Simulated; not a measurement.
# Run report: HfO2 (charge −6), single-point calculation

The run: single-point calculation of HfO2 (Fm-3m, 3 atoms in the cell, total charge −6). Method and program: DFT, PBEsol, plane waves, PAW, no spin polarisation.

The structure derives from an entry of the Crystallography Open Database. Some settings of this run were made unusual or wrong on purpose. Figures and captions count atoms from 1; the log counts them from 0 in places.

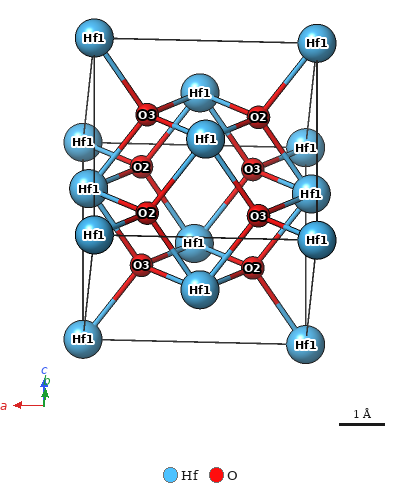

Figure 1. The input geometry (ball-and-stick view of the cell 4 times as large as that of the calculation, set on its symmetry axes, seen at an oblique angle; atoms are numbered from 1 in the order of the input). Near neighbours in the crystal (not all of them lie inside the picture): Hf has 8 O at 2.18 Å; O has 4 Hf at 2.18 Å.

## The input
```yaml
crystal:
  lattice:
    - [0.0, 2.5125949983, 2.5125949983]
    - [2.5125949983, 0.0, 2.5125949983]
    - [2.5125949983, 2.5125949983, 0.0]
  atoms:
    - { symbol: Hf, position: [0.0, 0.0, 0.0] }
    - { symbol: O, position: [0.25, 0.25, 0.25] }
    - { symbol: O, position: [0.75, 0.75, 0.75] }
basis:
  ecutwfc: 420
kpoints:
  mp_grid: { grid: [8, 8, 8] }
hamiltonian:
  xc: pbesol
scf:
  occupations: { method: fixed }
  max_iter: 50
output:
  forces: true
  eigenvalues: true
  stress: true
total_charge: -6
```

Launch command:
```bash
dft run input.yaml --threads 1 --pin off --max-ram 3072MiB --backend cpu --events-out ev --progress --plain --runs-dir out
```

## The program's output
```
Engine: dft, x86_64-unknown-linux-gnu
Pseudopotentials: kind: paw
Pseudopotential: Hf, paw, valence charge 26, recommended cutoff 420 eV (normal), Hf.paw
Pseudopotential: O, paw, valence charge 6, recommended cutoff 420 eV (normal), O.paw
Functional definition: PBEsol
  exchange = pbesol_x
  correlation = pbesol_c
Crystal: 3 atoms, lattice volume = 31.725 Å³
Basis set: ecut = 420 eV, 609 PW (Γ), exchange–correlation on 48×48×48 points (8 copies of the dense FFT grid, shifted against one another)
Bands: 27, of which v1, the nominal top of the filled ones, is band 22 counted from 1 (21 counted from 0)
Symmetry: 48 space group operations
Space group: Fm-3m (ITA 225), of the structure as read, at distance tolerance 3.2e-5 Å
k-points: 29 of 512
Non-local potential: Hf, projectors of the file, l = 0: 3, l = 1: 2, l = 2: 2, l = 3: 3
Non-local potential: O, projectors of the file, l = 0: 2, l = 1: 2, l = 2: 1
PAW form: soft (Blöchl's): semilocal exchange-correlation on the pseudo side does not see the compensation charge
PAW frozen core: Hf, regenerated for the run's functional, and the local potential with it (the file was generated under x = pbe(κ = 0.804, μ = 0.2195149727645171), c = pbe(β = 0.06672455060314922))
PAW frozen core: O, regenerated for the run's functional, and the local potential with it (the file was generated under x = pbe(κ = 0.804, μ = 0.2195149727645171), c = pbe(β = 0.06672455060314922))
PAW one-centre angular grid: Hf, 590 points (default); XC on 64 Gauss nodes
PAW one-centre angular grid: O, 110 points (default); XC on 64 Gauss nodes
Initial density: superposition of atomic densities (neutral atoms scaled as one to the charged cell's electrons: chi_scale 0, normalization atom), corrected by the library's trained network
Initial wavefunctions: pseudopotential atomic-orbital guess
Functional: x = pbesol(κ = 0.804, μ = 0.12345679012345678), c = pbesol(β = 0.046)
SCF iter   1: F=—  HF=-16865.811855 eV  |F-HF|=—  |Δ(HF+E_count)|=         —  Δρ=2.81e0  dr2=2.40e3  ethr=1.77e-3  ⟨swp⟩=5.3  Hψ=3646  notcnv=0  defer=80
preconditioner: auto → none  [insulator: Δε(μ)=0.127 eV  Ē_g=21.187 eV  n_scr=14 (ndim 8)  ℏωp=42.7 eV  f_vac=0.061  ε∞_Penn≈5.1]
SCF iter   2: F=—  HF=-18143.200779 eV  |F-HF|=—  |Δ(HF+E_count)|=    1.28e3  Δρ=2.57e0  dr2=2.46e3  ethr=1.77e-3  ⟨swp⟩=8.2  Hψ=6879  notcnv=0  defer=81
SCF iter   3: F=—  HF=-16862.277881 eV  |F-HF|=—  |Δ(HF+E_count)|=    1.28e3  Δρ=1.01e0  dr2=4.06e2  ethr=1.77e-3  ⟨swp⟩=5.7  Hψ=5476  notcnv=0  defer=88
SCF iter   4: F=—  HF=-16620.623029 eV  |F-HF|=—  |Δ(HF+E_count)|=    2.42e2  Δρ=3.26e-1  dr2=1.59e1  ethr=1.77e-3  ⟨swp⟩=5.8  Hψ=3642  notcnv=0  defer=81
SCF iter   5: F=—  HF=-16650.895464 eV  |F-HF|=—  |Δ(HF+E_count)|=    3.03e1  Δρ=5.99e-1  dr2=1.59e2  ethr=1.77e-3  ⟨swp⟩=4.1  Hψ=2559  notcnv=0  defer=83  recentre
SCF iter   6: F=—  HF=-16595.455562 eV  |F-HF|=—  |Δ(HF+E_count)|=    5.54e1  Δρ=1.62e-1  dr2=9.51e0  ethr=1.77e-3  ⟨swp⟩=4.9  Hψ=2638  notcnv=0  defer=78
SCF iter   7: F=—  HF=-16594.362707 eV  |F-HF|=—  |Δ(HF+E_count)|=    1.09e0  Δρ=1.00e-1  dr2=1.31e0  ethr=1.77e-3  ⟨swp⟩=4.3  Hψ=1959  notcnv=0  defer=79
SCF iter   8: F=—  HF=-16593.586578 eV  |F-HF|=—  |Δ(HF+E_count)|=   7.76e-1  Δρ=3.76e-2  dr2=2.58e-1  ethr=1.77e-3  ⟨swp⟩=2.8  Hψ=1907  notcnv=0  defer=71
SCF iter   9: F=—  HF=-16593.646720 eV  |F-HF|=—  |Δ(HF+E_count)|=   6.01e-2  Δρ=2.93e-2  dr2=1.58e-1  ethr=5.87e-4  ⟨swp⟩=3.3  Hψ=1510  notcnv=0  defer=83
SCF iter  10: F=—  HF=-16593.494468 eV  |F-HF|=—  |Δ(HF+E_count)|=   1.52e-1  Δρ=5.09e-3  dr2=1.23e-2  ethr=3.59e-4  ⟨swp⟩=3.4  Hψ=1902  notcnv=0  defer=82
SCF iter  11: F=—  HF=-16593.485671 eV  |F-HF|=—  |Δ(HF+E_count)|=   8.80e-3  Δρ=8.85e-4  dr2=8.99e-5  ethr=2.78e-5  ⟨swp⟩=3.1  Hψ=1380  notcnv=0  defer=84
SCF iter  12: F=—  HF=-16593.485573 eV  |F-HF|=—  |Δ(HF+E_count)|=   9.87e-5  Δρ=1.16e-3  dr2=6.46e-4  ethr=2.04e-7  ⟨swp⟩=2.8  Hψ=1493  notcnv=0  defer=85
SCF iter  13: F=—  HF=-16593.485495 eV  |F-HF|=—  |Δ(HF+E_count)|=   7.74e-5  Δρ=4.11e-4  dr2=8.05e-5  ethr=2.04e-7  ⟨swp⟩=2.1  Hψ=1311  notcnv=0  defer=82
SCF iter  14: F=—  HF=-16593.485506 eV  |F-HF|=—  |Δ(HF+E_count)|=   1.04e-5  Δρ=2.79e-4  dr2=3.62e-5  ethr=1.83e-7  ⟨swp⟩=1.0  Hψ=756  notcnv=0  defer=81
SCF iter  15: F=—  HF=-16593.485496 eV  |F-HF|=—  |Δ(HF+E_count)|=   9.66e-6  Δρ=1.29e-4  dr2=7.35e-6  ethr=8.23e-8  ⟨swp⟩=2.0  Hψ=840  notcnv=0  defer=81
SCF iter  16: F=—  HF=-16593.485494 eV  |F-HF|=—  |Δ(HF+E_count)|=   2.10e-6  Δρ=5.80e-5  dr2=1.54e-6  ethr=1.67e-8  ⟨swp⟩=2.0  Hψ=834  notcnv=0  defer=81
SCF iter  17: F=—  HF=-16593.485493 eV  |F-HF|=—  |Δ(HF+E_count)|=   5.20e-7  Δρ=1.54e-5  dr2=1.04e-7  ethr=3.51e-9  ⟨swp⟩=2.0  Hψ=868  notcnv=0  defer=81
SCF iter  18: F=-16593.485493 eV  HF=-16593.485493 eV  |F-HF|=6.26e-9  |Δ(HF+E_count)|=   3.26e-8  Δρ=4.26e-6  dr2=8.21e-9  ethr=2.27e-10  ⟨swp⟩=12.0  Hψ=4930  notcnv=0
WARN: a fill by count may have filled part of one level: at k-index 28 the highest filled band, 23.964430 eV, and the lowest empty band, 23.964430 eV, stand 9.237e-14 eV apart, within the solve's uncertainty, 3.162e-4 eV. If they are one level, whatever splits it, however little, can move the result. A smearing (`scf.occupations.method` with a `width`) well over the split that the run's distortions make, where the deck can take one, can fill the level evenly. On an open shell (a free atom, a radical) an even fill, a smearing's or one that the run's symmetry operations hold, can lie tenths of an eV above a state that splits the level, and an energy difference taken against it is then off by as much. To look for that state on an open shell, re-run with `crystal.symmetry.detect: false`, without `crystal.symmetry.time_reversal: true` (on a non-collinear deck from a starting moment too), where the deck allows it, and compare the energies; that run can end on one of several states, or fail to converge. If the gap is true, a tighter SCF threshold (`scf.convergence.dr2_threshold`, or `saddle.dr2_threshold`, `phonons.dr2_threshold` by `fd` or `hamiltonian.hubbard.lr.dr2_threshold` where that key governs the SCF) lowers that uncertainty; where it stays it is the eigensolver's: a larger `scf.n_extra_bands` or, on support functions, `scf.eigensolver.kind: davidson` lowers it. See `scf.occupations.method`, Limitations, in the input reference
SCF 1 converged in 18 iterations: F = -16593.485493 eV  dr2 = 8.21e-9
  greatest PAW one-centre occupation: 0.999 electrons in one spin orbital (limit 2), on the Hf atom at site 0 (counted from 0), in its partial waves of l = 3
```

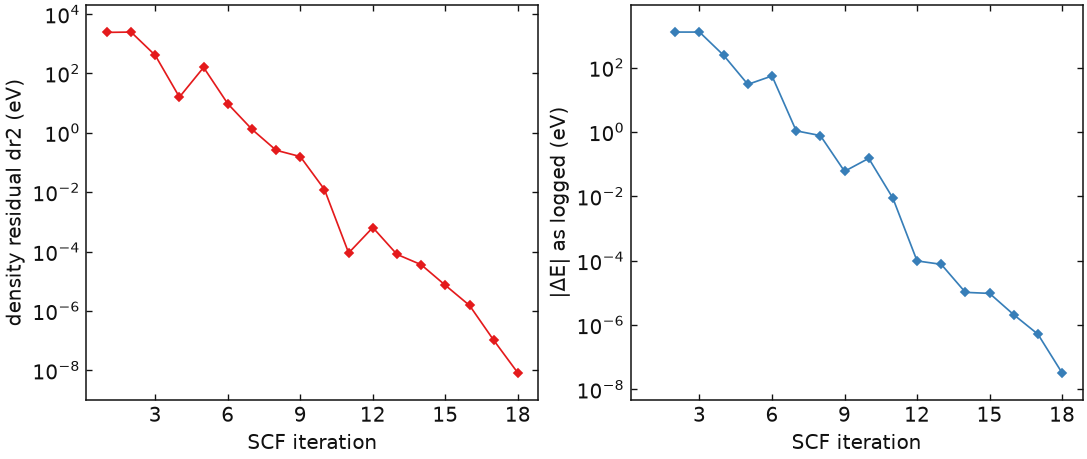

Figure 2. Convergence of the self-consistent field: density residual dr2 and size of the energy change against the SCF iteration. The residual falls unevenly and jumps up by a factor of two or more 2 times on the way down.

```
SCF converged after 18 iterations
Free energy (F): -16593.485493 eV
Harris-Foulkes:  -16593.485493 eV  (|F-HF|=6.26e-9)
Internal energy: -16593.485493 eV  (E = F + TS)
E sigma→0 (E₀):  -16593.485493 eV
Fermi energy:    24.609964 eV
--- Per-component energies (eV) ---
  E_band       = 249.392546
  E_kinetic    = 958.911481
  E_local      = -5718.116428  (includes V_loc(G=0)·N_el)
  E_nonlocal   = -1125.059997
  E_hartree    = 2694.076160
  E_xc         = -524.575984
  E_vxc        = -559.429832  (∫ρ·V_xc dr)
  E_paw        = -7137.104998  (= ΣΔE_a)
  E_vpaw       = 1304.923675  (= ΣTr[D̂ρ^β])
  E_aug_tail   = 0.005288  (compensation charges beyond the density's cutoff)
  E_ewald      = -5742.942682
  E_core_change = 1.321667  (= ΣΔE_core)
  E_smearing   = -0.000000  (= −TS)
  E_closure    = 0.000000  (closes the sum)
  E_deformation_potential = -152.769729  (in the stress; not in F)
  Σ components = -16593.485493   (vs F -16593.485493, Δ=0.00e0)
--- Forces (eV/Å), atoms counted from 1 ---
  atom   1  Hf    -0.00000000     0.00000000    -0.00000000
  atom   2  O      0.00000000    -0.00000000    -0.00000000
  atom   3  O      0.00000000    -0.00000000    -0.00000000
  max |Σ_I F_I| component: 1.39e-17 eV/Å
--- Stress (GPa, compression-positive) ---
      -21.750329      -0.000000       0.000000
       -0.000000     -21.750329       0.000000
       -0.000000       0.000000     -21.750329
  P = ⅓ Tr σ = -21.7503 GPa (-217.503 kbar)
--- Band table (eV; the first three rows and the last of 29) ---
  k-point 0: bands = ["-41.5027", "-10.3194", "-10.3194", "-10.3194", "-4.2389", "-0.9480", "9.3529", "9.3529", "9.3529", "9.4153", "9.4153", "9.4153", "9.4430", "9.4430", "9.4430", "9.5053", "14.3974", "14.3974", "14.3974", "19.5013", "20.3128", "20.3128", "28.0520", "28.0520", "28.0520", "28.1772", "28.1772"]
  k-point 1: bands = ["-41.4992", "-10.4874", "-10.3333", "-10.3333", "-3.9275", "-1.1144", "9.2422", "9.3131", "9.3131", "9.3521", "9.3618", "9.3618", "9.4433", "9.6999", "9.6999", "10.0856", "13.8535", "14.1046", "14.1046", "20.1997", "20.6357", "20.6357", "26.4102", "27.4849", "27.4849", "28.6161", "29.0167"]
  k-point 2: bands = ["-41.4909", "-10.8439", "-10.3664", "-10.3664", "-3.2702", "-1.3949", "9.1771", "9.2864", "9.2864", "9.3612", "9.3931", "9.3931", "9.4441", "10.0849", "10.0849", "11.0496", "12.8647", "13.5667", "13.5667", "21.1423", "21.1423", "21.1562", "25.6232", "26.9870", "26.9870", "27.6822", "30.5078"]
  k-point 28: bands = ["-41.4713", "-10.9704", "-10.9704", "-10.5629", "-1.7145", "-1.7145", "8.7040", "9.1878", "9.3008", "9.3310", "9.3310", "9.5066", "9.5066", "9.5246", "9.8885", "12.4001", "12.4001", "13.7976", "14.8662", "20.2886", "21.9426", "23.9644", "23.9644", "25.7379", "28.0501", "29.7546", "30.7590"]
```

## What the run reported

- outcome: converged
- space group (tolerance 0.01 Å): Fm-3m (225)
- electrons treated: 44
- free energy: −16593.4855 eV
- Fermi energy: 24.610 eV
- gap on the k-point mesh: none (metallic)
- pressure: −21.75 GPa
- largest force (length of the vector): under 0.001 eV/Å
- hardware: 1 thread of Intel Xeon (Granite Rapids), 64 GiB of memory available, shared host
- wall time: 2.8 s
- peak memory: 0.36 GiB

## Diagnosis

This input holds a deliberate fault: a charge that the system can't hold (`total_charge`). The cell cannot bind or give up so many electrons; the background charge dominates. The run converged all the same; its numbers are those of the faulty input and shouldn't be used. Notes on the run: filled and empty bands overlap.
